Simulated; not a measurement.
# Reflectivity of BN

BN, hexagonal, space group P6₃mc (No. 186), a = 2.536 Å and c = 4.199 Å. The response was computed with PBE, for independent particles, on a mesh of 12 × 12 × 5 k-points, with Gaussian lines of 0.17 eV full width. The curve follows from the dielectric function for the field across the optic axis.

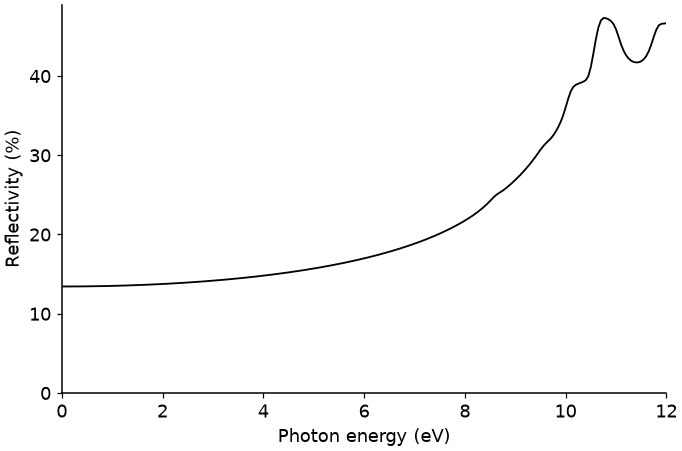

At normal incidence a surface in air reflects 13.7 % of light of 2.0 eV.

Small bumps, above all near the onset, can be left over from the k-mesh. Excitons, which would raise the index near the gap, are left out. Local fields are left out too. The smallest gap of all, 5.39 eV on the mesh, is indirect; the weak absorption that sets in there needs phonons and is missing here. PBE as a rule gives too small a gap, and with it too large a refractive index. BN forms this wurtzite structure only under pressure.

Cost of the run (SCF and optical response, PBE, BN, 4 atoms, k-mesh 11×11×6, cutoff 420 eV, dense mesh 12×12×5): 51 s of wall time on 4 threads of Intel Xeon at 2.50GHz (Skylake/Cascade Lake), shared host.
